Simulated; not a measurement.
# PdSb2 (Pa-3): seeking the equilibrium cell

Where does the pressure of PdSb2 (Pa-3) vanish?

Program: an electronic-structure code. Level of theory: DFT PBE, scalar-relativistic, plane waves, PAW. These are calculated values, not measurements.

**The experiment to reproduce.**

“Fermions and bosons in nonsymmorphic PdSb2 with sixfold degeneracy”, 2019, arxiv:1904.08014 reports, for a powder of PdSb2 at 300 K: lattice constant a 6.464 Å.

How close the calculation comes is told below.

## 1. Starting point

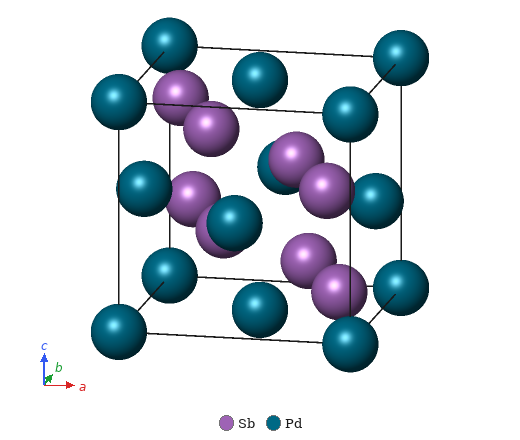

The starting structure, seen slightly off an axis (antimony purple, palladium blue). Atoms on the faces are drawn again on the opposite ones.

Coordinates:

```
CELL_PARAMETERS angstrom
6.45840 0.00000 0.00000
0.00000 6.45840 0.00000
0.00000 0.00000 6.45840
ATOMIC_POSITIONS crystal
Sb 0.37100 0.37100 0.37100
Sb 0.12900 0.62900 0.87100
Sb 0.87100 0.12900 0.62900
Sb 0.62900 0.87100 0.12900
Sb 0.62900 0.62900 0.62900
Sb 0.87100 0.37100 0.12900
Sb 0.12900 0.87100 0.37100
Sb 0.37100 0.12900 0.87100
Pd 0.00000 0.00000 0.00000
Pd 0.50000 0.00000 0.50000
Pd 0.50000 0.50000 0.00000
Pd 0.00000 0.50000 0.50000
```

The moments start at Pd 1.00 μB.

## 2. First run, at the start cell

File input.yaml:

```yaml
crystal:
  lattice:
    - [6.4584, 0.0, 0.0]
    - [0.0, 6.4584, 0.0]
    - [0.0, 0.0, 6.4584]
  atoms:
    - { symbol: Sb, position: [0.371, 0.371, 0.371] }
    - { symbol: Sb, position: [0.129, 0.629, 0.871] }
    - { symbol: Sb, position: [0.871, 0.129, 0.629] }
    - { symbol: Sb, position: [0.629, 0.871, 0.129] }
    - { symbol: Sb, position: [0.629, 0.629, 0.629] }
    - { symbol: Sb, position: [0.871, 0.371, 0.129] }
    - { symbol: Sb, position: [0.129, 0.871, 0.371] }
    - { symbol: Sb, position: [0.371, 0.129, 0.871] }
    - { symbol: Pd, position: [0.0, 0.0, 0.0], spin: 1.0 }
    - { symbol: Pd, position: [0.5, 0.0, 0.5], spin: 1.0 }
    - { symbol: Pd, position: [0.5, 0.5, 0.0], spin: 1.0 }
    - { symbol: Pd, position: [0.0, 0.5, 0.5], spin: 1.0 }
basis:
  ecutwfc: 420
  ecutrho_ratio: 4
kpoints:
  mp_grid: { grid: [6, 6, 6] }
hamiltonian:
  xc: pbe
scf:
  occupations: { method: gaussian, width: 0.05 }
output:
  forces: true
  stress: true
  eigenvalues: true
  populations: true
magnetization:
  spin_polarized: true
relax:
  f_tol: 0.01
  max_steps: 60
  cell: { stress_tol: 0.04 }
```

On the command line:

```sh
$ dft run input.yaml --threads 4 --pin off --max-ram 10240MiB --backend cpu --events-out ev --progress --plain --runs-dir out
```

The program printed:

```text
Warning: RAYON_NUM_THREADS=4 ignored (pool sized by the plan → 4); use --threads N
Engine: dft, aarch64-unknown-linux-gnu
Pseudopotentials: kind: paw
Pseudopotential: Sb, paw, valence charge 15, recommended cutoff 420 eV (normal), Sb.paw
Pseudopotential: Pd, paw, valence charge 18, recommended cutoff 420 eV (normal), Pd.paw
Functional definition: PBE
  parameter kappa = 0.804
  parameter beta = 0.06672455060314922
  exchange = pbe_x(kappa = kappa, mu = beta*pi^2/3)
  correlation = pbe_c(beta = beta)
Crystal: 12 atoms, lattice volume = 269.386 Å³
Basis set: ecut = 420 eV, 5257 PW (Γ), exchange–correlation on 90×90×90 points (8 copies of the dense FFT grid, shifted against one another)
Bands: 118, of which v1, the nominal top of the filled ones, is band 96 counted from 1 (95 counted from 0)
Symmetry: 24 space group operations
Space group: Pa-3 (ITA 205), of the structure as read, at distance tolerance 6.5e-5 Å
Magnetic group: BNS 205.33 (UNI 1535), of the structure as read, at distance tolerance 6.5e-5 Å
k-points: 24 of 216
Non-local potential: Sb, projectors of the file, l = 0: 2, l = 1: 2, l = 2: 2, l = 3: 2
Non-local potential: Pd, projectors of the file, l = 0: 2, l = 1: 2, l = 2: 2, l = 3: 1
PAW form: soft (Blöchl's): semilocal exchange-correlation on the pseudo side does not see the compensation charge
PAW one-centre angular grid: Sb, 590 points (default); XC on 64 Gauss nodes
PAW one-centre angular grid: Pd, 590 points (default); XC on 64 Gauss nodes
Initial density: superposition of atomic densities (chi_scale 0.1, normalization cell)
Starting moments: Σ|m| = 4 μB on 4 of 12 sites
Initial wavefunctions: pseudopotential atomic-orbital guess
Functional: x = pbe(κ = 0.804, μ = 0.2195149727645171), c = pbe(β = 0.06672455060314922)
SCF iter   1: F=—  HF=-79782.714566 eV  |F-HF|=—  |Δ(HF+E_count)|=         —  Δρ=1.01e-1 (↑1.01e-1 ↓5.16e-2)  dr2=8.79e1  dr2_m=1.93e0  M=0.005 μB ∫|m|=1.362 μB  β_m=0.30  ethr=3.10e-3  ⟨swp⟩=6.2  Hψ=21121  notcnv=0  defer=202
preconditioner: auto → Kerker (q_TF=auto, 2.579 Å⁻¹)  [metal: Δε(μ)=0.052 eV  Ē_g=8.249 eV  σ=0.050 eV  W_gap=0.43  n_scr=80 (ndim 8)  ℏωp=20.2 eV  f_vac=0.000  D(μ)=0.31/eV (n_scr^D=0)]
spin=Collinear: Kerker preconditioning applied to the charge; magnetization (m = ρ↑ − ρ↓) channel mixes plain (no charge-response kernel on spin).
SCF iter   2: F=—  HF=-79771.407570 eV  |F-HF|=—  |Δ(HF+E_count)|=    1.13e1  Δρ=3.57e-2 (↑3.57e-2 ↓1.90e-2)  dr2=4.52e0  dr2_m=1.07e0  M=0.173 μB ∫|m|=0.852 μB  β_m=0.30  ethr=3.10e-3  ⟨swp⟩=3.3  Hψ=13526  notcnv=0  defer=767
SCF iter   3: F=—  HF=-79770.942334 eV  |F-HF|=—  |Δ(HF+E_count)|=   4.65e-1  Δρ=2.00e-2 (↑1.86e-2 ↓2.00e-2)  dr2=5.50e-1  dr2_m=6.46e-1  M=0.115 μB ∫|m|=0.568 μB  β_m=0.30  ethr=2.36e-3  ⟨swp⟩=2.2  Hψ=7159  notcnv=0  defer=707
SCF iter   4: F=—  HF=-79771.021404 eV  |F-HF|=—  |Δ(HF+E_count)|=   7.91e-2  Δρ=1.41e-2 (↑1.04e-2 ↓1.41e-2)  dr2=9.55e-2  dr2_m=3.61e-1  M=0.096 μB ∫|m|=0.423 μB  β_m=0.30  ethr=2.86e-4  ⟨swp⟩=2.0  Hψ=9723  notcnv=0  defer=707
SCF iter   5: F=—  HF=-79771.052111 eV  |F-HF|=—  |Δ(HF+E_count)|=   3.07e-2  Δρ=9.46e-3 (↑8.87e-3 ↓9.46e-3)  dr2=1.75e-2  dr2_m=2.03e-1  M=0.051 μB ∫|m|=0.342 μB  β_m=0.30  ethr=4.97e-5  ⟨swp⟩=1.7  Hψ=6515  notcnv=0  defer=695
SCF iter   6: F=—  HF=-79771.074839 eV  |F-HF|=—  |Δ(HF+E_count)|=   2.27e-2  Δρ=7.60e-3 (↑7.60e-3 ↓6.07e-3)  dr2=9.56e-3  dr2_m=1.15e-1  M=0.022 μB ∫|m|=0.278 μB  β_m=0.30  ethr=9.11e-6  ⟨swp⟩=2.0  Hψ=9759  notcnv=0  defer=695
Mixer restart at iter 6: flushing history
spin-set hold released at iteration 6 (site moments contracting): the magnetisation degrees of freedom join the quasi-Newton model from the next iteration; the mixer history was flushed
SCF iter   7: F=—  HF=-79771.087619 eV  |F-HF|=—  |Δ(HF+E_count)|=   1.28e-2  Δρ=5.41e-3 (↑5.41e-3 ↓4.83e-3)  dr2=1.68e-3  dr2_m=6.45e-2  M=0.011 μB ∫|m|=0.220 μB  β_m=0.65  ethr=4.98e-6  ⟨swp⟩=1.5  Hψ=6066  notcnv=0  defer=695
SCF iter   8: F=—  HF=-79771.106193 eV  |F-HF|=—  |Δ(HF+E_count)|=   1.86e-2  Δρ=9.48e-4 (↑9.48e-4 ↓1.48e-4)  dr2=3.29e-3  dr2_m=4.69e-4  M=-0.012 μB ∫|m|=0.043 μB  β_m=0.58  ethr=8.75e-7  ⟨swp⟩=2.4  Hψ=9643  notcnv=0  defer=695
SCF iter   9: F=—  HF=-79771.105817 eV  |F-HF|=—  |Δ(HF+E_count)|=   3.75e-4  Δρ=1.56e-4 (↑1.00e-4 ↓1.56e-4)  dr2=3.45e-5  dr2_m=3.60e-5  M=-0.010 μB ∫|m|=0.022 μB  β_m=0.78  ethr=8.75e-7  ⟨swp⟩=2.1  Hψ=9371  notcnv=0  defer=695
SCF iter  10: F=—  HF=-79771.105769 eV  |F-HF|=—  |Δ(HF+E_count)|=   4.80e-5  Δρ=5.04e-5 (↑4.58e-5 ↓5.04e-5)  dr2=3.23e-6  dr2_m=5.26e-6  M=-0.004 μB ∫|m|=0.009 μB  β_m=0.89  ethr=1.80e-8  ⟨swp⟩=2.5  Hψ=8367  notcnv=0  defer=695
SCF iter  11: F=—  HF=-79771.105782 eV  |F-HF|=—  |Δ(HF+E_count)|=   1.23e-5  Δρ=1.02e-5 (↑1.02e-5 ↓5.80e-6)  dr2=5.18e-7  dr2_m=7.95e-8  M=-0.001 μB ∫|m|=0.001 μB  β_m=0.94  ethr=1.68e-9  ⟨swp⟩=2.2  Hψ=9419  notcnv=0  defer=695
SCF iter  12: F=—  HF=-79771.105782 eV  |F-HF|=—  |Δ(HF+E_count)|=   2.81e-7  Δρ=1.83e-6 (↑1.83e-6 ↓1.81e-6)  dr2=4.28e-8  dr2_m=1.23e-9  M=0.000 μB ∫|m|=0.000 μB  β_m=0.97  ethr=5.21e-11  ⟨swp⟩=11.9  Hψ=28313  notcnv=0
SCF iter  13: F=—  HF=-79771.105782 eV  |F-HF|=—  |Δ(HF+E_count)|=   4.41e-9  Δρ=1.14e-6 (↑1.14e-6 ↓6.90e-7)  dr2=8.56e-9  dr2_m=8.20e-10  M=0.000 μB ∫|m|=0.000 μB  β_m=0.99  ethr=2.23e-11  ⟨swp⟩=3.0  Hψ=12420  notcnv=0
SCF iter  14: F=-79771.105782 eV  HF=-79771.105782 eV  |F-HF|=7.28e-11  |Δ(HF+E_count)|=   1.43e-9  Δρ=1.99e-7 (↑1.54e-7 ↓1.99e-7)  dr2=2.74e-10  dr2_m=3.16e-11  M=0.000 μB ∫|m|=0.000 μB  ethr=4.46e-12  ⟨swp⟩=2.9  Hψ=11250  notcnv=0
WARN: the starting moments were not kept: the SCF closed with an absolute magnetisation of 2.4e-5 μB, where they sum to 4 μB in size (4 sites). That is at most 0.1 of that sum. Measured as dr2_m measures the in/out step, that magnetisation stands 1.1e-11 eV from none, at or under the dr2_threshold of 1.0e-7 eV: it is no larger than a step whose dr2_m would equal this threshold. The system may hold no moment; this SCF shows only that its start led to no more than that. To try another start: raise the starting moments (crystal.atoms[].spin, magnetization.per_species, magnetization.initial_magnetization, or on a non-collinear deck that types none of these the spinor_matrix: blocks that start its atoms; where the total moment is fixed, keep their sum and leave initial_magnetization as it is; typed ones take the place of any that the run laid by itself, positive ones on a crystal's lanthanoids without a Hubbard term where scf.initial_density.shell_occupations: [] is typed) or, if the notice of its spin-set hold's release reads "site moments contracting" or "site moments show no strong build", lengthen the hold (scf.mixing.spin_hold: { on: { confirm: 4 } }). Each may lead to a state that holds a moment. A second SCF, from the converged charge density, with the starting moments and any scf.initial_density.shell_occupations laid on it anew, would have followed, and was not run: the deck does not ask for one (magnetization.retry_lost_moments is false, the default). To let it run, set magnetization.retry_lost_moments: true and run the deck again, where that key's refused combinations let it; where memory then withholds it, that run's warning says so.
SCF 1 converged in 14 iterations: F = -79771.105782 eV  dr2 = 2.74e-10
relax step   1: F+E_penalty+E_count = -79771.10578182 eV  Δ(F+E_penalty+E_count) = +0.000e0 eV  max|allowed force component| = 1.349e-1 eV/Å  Δτ_max = 0.0000 Å  P = +4.837 GPa  Ω = 269.386 Å³  (14 SCF iters, dr2 threshold 1.00e-7 eV, accepted)
[... 21 lines left out ...]
relax step   2: F+E_penalty+E_count = -79770.92008925 eV  Δ(F+E_penalty+E_count) = +1.857e-1 eV  max|allowed force component| = 2.342e-1 eV/Å  Δτ_max = 0.0751 Å  P = -4.684 GPa  Ω = 303.354 Å³  energy of the carried Pulay correction = -1.119e-2 eV  (9 SCF iters, dr2 threshold 1.20e-6 eV, rejected (line search))
[... 18 lines left out ...]
relax step   3: F+E_penalty+E_count = -79771.31113575 eV  Δ(F+E_penalty+E_count) = -2.054e-1 eV  max|allowed force component| = 7.351e-2 eV/Å  Δτ_max = 0.0162 Å  P = -0.807 GPa  Ω = 285.643 Å³  energy of the carried Pulay correction = -5.528e-3 eV  (11 SCF iters, accepted)
[... 13 lines left out ...]
relax step   4: F+E_penalty+E_count = -79771.31332132 eV  Δ(F+E_penalty+E_count) = -2.186e-3 eV  max|allowed force component| = 1.045e-1 eV/Å  Δτ_max = 0.0277 Å  P = +0.171 GPa  Ω = 283.021 Å³  energy of the carried Pulay correction = -4.658e-3 eV  (6 SCF iters, dr2 threshold 1.20e-6 eV, accepted)
[... 11 lines left out ...]
relax step   5: F+E_penalty+E_count = -79771.32458187 eV  Δ(F+E_penalty+E_count) = -1.126e-2 eV  max|allowed force component| = 2.675e-3 eV/Å  Δτ_max = 0.0153 Å  P = +0.007 GPa  Ω = 283.173 Å³  energy of the carried Pulay correction = -4.709e-3 eV  (5 SCF iters, dr2 threshold 6.82e-7 eV, accepted)
[... 13 lines left out ...]
relax step   6: F+E_penalty+E_count = -79771.32866236 eV  Δ(F+E_penalty+E_count) = -4.080e-3 eV  max|allowed force component| = 2.695e-3 eV/Å  Δτ_max = 0.0000 Å  P = -0.009 GPa  Ω = 283.173 Å³  stress off target by 8.89e-3 GPa  SCF on the basis re-selected at this cell (its energy is not comparable with the rows above)  (7 SCF iters)
basis re-selected at this cell: Δ(F+E_penalty+E_count) = -4.080e-3 eV, ΔP = -0.016 GPa vs the last step (what re-selecting the basis moved, of the pressure what is left beyond the Pulay correction that the steps carried, after the strain that the cell walked since its last selection, with what the two solves' SCF thresholds leave and, on support functions, any second-order correction that the steps lacked; it is no measure of the basis error at this ecutwfc). This SCF's stress stands 8.89e-3 GPa from its target on what of the cell is left free (relax.cell.stress_tol is 4.00e-2 GPa) and its largest allowed force component is 2.70e-3 eV/Å (relax.f_tol is 1.00e-2 eV/Å): within both
SCF converged after 7 iterations
Magnetization: -0.0000 μB (96.0000 up, 96.0000 down)
Absolute magnetization: 0.0000 μB (∫|ρ↑−ρ↓|, with the PAW one-centre terms)
Spin contamination: 0.0000 ħ² per cell (⟨S²⟩ above its minimum at these occupations)
Per-site moments (μB) at R_I (Å): [(-2.1223124522411253e-9, 1.1218457995729434), (-2.1223125396644894e-9, 1.1218457995729434), (-2.1223122766811894e-9, 1.1218457995729434), (-2.12231221752071e-9, 1.1218457995729434), (-2.1223126411831153e-9, 1.1218457995729434), (-2.122312304187428e-9, 1.1218457995729434), (-2.1223122117715136e-9, 1.1218457995729434), (-2.122312404706426e-9, 1.1218457995729434), (1.349903419027197e-9, 1.1218457995729434), (1.3499034970257794e-9, 1.1218457995729434), (1.3499036693000138e-9, 1.1218457995729434), (1.3499036057431249e-9, 1.1218457995729434)]
Free energy (F): -79771.328662 eV
Harris-Foulkes:  -79771.328662 eV  (|F-HF|=4.37e-11)
Internal energy: -79771.321400 eV  (E = F + TS)
E sigma→0 (E₀):  -79771.325031 eV
Entropy (-TS):   -0.007263 eV (-0.605 meV/atom)
Fermi energy:    12.704658 eV
--- Per-component energies (eV) ---
  E_band       = -2126.125870
  E_kinetic    = 3710.943258
  E_local      = -21618.825552  (includes V_loc(G=0)·N_el)
  E_nonlocal   = 3766.242895
  E_hartree    = 9459.399347
  E_xc         = -1784.793436
  E_vxc        = -1620.460599  (∫ρ·V_xc dr)
  E_paw        = -51608.879887  (= ΣΔE_a)
  E_vpaw       = -5282.825601  (= ΣTr[D̂ρ^β])
  E_aug_tail   = 0.000823  (compensation charges beyond the density's cutoff)
  E_ewald      = -21695.408848
  E_smearing   = -0.007263  (= −TS)
  E_closure    = 0.000000  (closes the sum)
  Σ components = -79771.328662   (vs F -79771.328662, Δ=0.00e0)
--- Forces (eV/Å), atoms counted from 1 ---
  atom   1  Sb    -0.00269546    -0.00269546    -0.00269546
  atom   2  Sb     0.00269546     0.00269546    -0.00269546
  atom   3  Sb    -0.00269546     0.00269546     0.00269546
  atom   4  Sb     0.00269546    -0.00269546     0.00269546
  atom   5  Sb     0.00269546     0.00269546     0.00269546
  atom   6  Sb    -0.00269546    -0.00269546     0.00269546
  atom   7  Sb     0.00269546    -0.00269546    -0.00269546
  atom   8  Sb    -0.00269546     0.00269546    -0.00269546
  atom   9  Pd     0.00000000    -0.00000000    -0.00000000
  atom  10  Pd    -0.00000000     0.00000000     0.00000000
  atom  11  Pd     0.00000000    -0.00000000    -0.00000000
  atom  12  Pd     0.00000000    -0.00000000    -0.00000000
  max |Σ_I F_I| component: 9.11e-18 eV/Å
--- Stress (GPa, compression-positive) ---
       -0.008894      -0.000000       0.000000
       -0.000000      -0.008894       0.000000
        0.000000       0.000000      -0.008894
  P = ⅓ Tr σ = -0.0089 GPa (-0.089 kbar)
--- Band table (eV; the first three rows and the last of 48) ---
  k-point 0 ↑: bands = ["-72.3447", "-72.3447", "-72.3447", "-72.3447", "-38.1022", "-38.1022", "-38.1022", "-38.1018", "-38.1018", "-38.1018", "-38.1018", "-38.1018", "-38.0041", "-38.0040", "-38.0040", "-38.0040", "-16.3571", "-16.3571", "-16.3571", "-16.3484", "-16.2856", "-16.2856", "-16.2856", "-16.2733", "-16.2733", "-16.2691", "-16.2691", "-16.2691", "-16.2416", "-16.2416", "-16.2416", "-16.2407", "-16.2407", "-16.2346", "-16.2346", "-16.2346", "-16.2294", "-16.2294", "-16.2294", "-16.2229", "-16.2229", "-16.2223", "-16.2223", "-16.2223", "-16.2198", "-16.2198", "-16.2198", "-16.2172", "-16.2172", "-16.2172", "-16.2122", "-16.2122", "-16.1962", "-16.1825", "-16.1825", "-16.1825", "0.7726", "2.8429", "2.8429", "2.8429", "4.0267", "4.0267", "4.0267", "5.5091", "7.5397", "7.5397", "7.5397", "8.2254", "8.2254", "8.2254", "8.5011", "8.5011", "9.0581", "9.0581", "9.0581", "9.2086", "9.2086", "9.2086", "9.4870", "9.4870", "9.4870", "9.5126", "9.5126", "9.6148", "9.6148", "9.6148", "9.6176", "9.8478", "9.8478", "10.4791", "10.4791", "10.4791", "11.4587", "12.1642", "12.1642", "12.1642", "12.4836", "12.4836", "12.4836", "13.7472", "15.2557", "15.2557", "15.2557", "16.6816", "16.6816", "16.9587", "16.9587", "16.9587", "18.5981", "18.7199", "18.7199", "18.7199", "20.0583", "20.0583", "20.0583", "20.7495", "20.8189", "20.8189"]
[... 3 lines left out ...]
--- Relaxed structure (5 steps of the walk, 4 accepted, 1 SCFs on fresh bases) ---
  F+E_penalty+E_count = -79771.32866236 eV   max|allowed force component| = 2.695e-3 eV/Å   (the final SCF, on the basis selected at the relaxed cell)
  cell:  # Å, volume = 283.1728 Å³
    - [6.566750387515442, -8.9876730738071e-34, -1.0271626370065257e-33]
    - [-6.4197664812907865e-34, 6.566750387515442, 0.0]
    - [-1.0271626370065257e-33, 0.0, 6.566750387515442]
  atoms:
    - { symbol: Sb, position: [0.37355926484417995, 0.37355926484417995, 0.37355926484417995] }
    - { symbol: Sb, position: [0.12644073515582005, 0.62644073515582, 0.87355926484418] }
    - { symbol: Sb, position: [0.87355926484418, 0.12644073515582005, 0.62644073515582] }
    - { symbol: Sb, position: [0.62644073515582, 0.87355926484418, 0.12644073515582005] }
    - { symbol: Sb, position: [0.62644073515582, 0.62644073515582, 0.62644073515582] }
    - { symbol: Sb, position: [0.87355926484418, 0.37355926484417995, 0.12644073515582005] }
    - { symbol: Sb, position: [0.12644073515582005, 0.87355926484418, 0.37355926484417995] }
    - { symbol: Sb, position: [0.37355926484417995, 0.12644073515582005, 0.87355926484418] }
    - { symbol: Pd, position: [2.2383297668886062e-20, 6.71498930066583e-20, -6.714989300665825e-20] }
    - { symbol: Pd, position: [0.5, 6.714989300665825e-20, 0.5] }
    - { symbol: Pd, position: [0.5, 0.5, -6.714989300665825e-20] }
    - { symbol: Pd, position: [2.238329766888613e-20, 0.5, 0.5] }
--- Löwdin populations: 12 sites ---
  site symbol       q [e]    m [muB]
     0     Sb     15.2368    -0.0000
     1     Sb     15.2368    -0.0000
     2     Sb     15.2368    -0.0000
     3     Sb     15.2368    -0.0000
     4     Sb     15.2368    -0.0000
     5     Sb     15.2368    -0.0000
     6     Sb     15.2368    -0.0000
     7     Sb     15.2368    -0.0000
     8     Pd     17.2465     0.0000
     9     Pd     17.2465     0.0000
    10     Pd     17.2465     0.0000
    11     Pd     17.2465     0.0000
  spilling = 0.005829 (of n_electrons = 192.000000)
```

Wall time 3 min (4 threads of Arm Neoverse V2, shared host); peak memory 1.7 GiB.

Relaxation path:

```
step  energy from step 1 (meV/atom)  largest force component (eV/Å)  pressure (GPa)  volume (Å³/atom)
   1                            0.0                           0.135            4.84            22.449
   2                           15.5                           0.234           -4.68            25.279
   3                          -17.1                           0.074           -0.81            23.804
   4                          -17.3                           0.104            0.17            23.585
   5                          -18.2                           0.003            0.01            23.598
   6                          -18.6                           0.003           -0.01            23.598
```

Step 1 is the start. Step 2 was tried and not accepted. Step 6 repeats the geometry before it on a plane-wave basis chosen anew for the final cell, which shifts the energy by -0.3 meV/atom. The run keeps the 24 symmetry operations that it found, so it can't reach a distortion that breaks them.

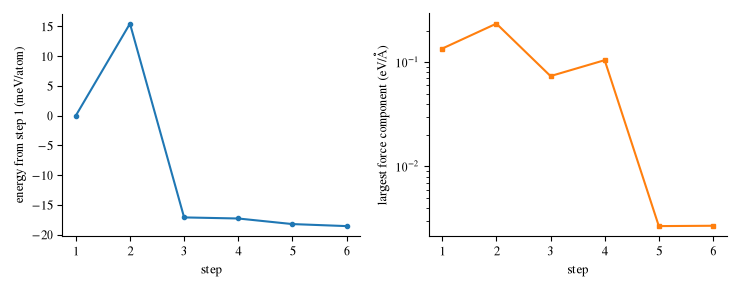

Energy (left) and largest force (right) by step.

Read off: volume 23.598 Å³/atom, pressure -0.01 GPa, metallic, no moment left.

## 3. Summary of results

```
         quantity                                                                      value
           volume                                                             23.598 Å³/atom
         pressure                                                                  -0.01 GPa
conventional cell  a = 6.567 Å, b = 6.567 Å, c = 6.567 Å, α = 90.00°, β = 90.00°, γ = 90.00°
  gap on the mesh                                                               none (metal)
```

**Reading.** The volume went from 22.45 to 23.60 Å³/atom (+5.1 %), where 0.01 GPa is left. Against the measured lattice constant a of PdSb2, 6.464 Å (300 K; powder; “Fermions and bosons in nonsymmorphic PdSb2 with sixfold degeneracy”, 2019, arxiv:1904.08014), the calculated 6.567 Å is off by +1.6 %. The calculation has no thermal expansion or zero-point motion. A run loses the moments it was seeded with; other starts can end magnetic. Spin–orbit coupling is left out, though the cell holds Sb; it can open a gap where p bands cross.
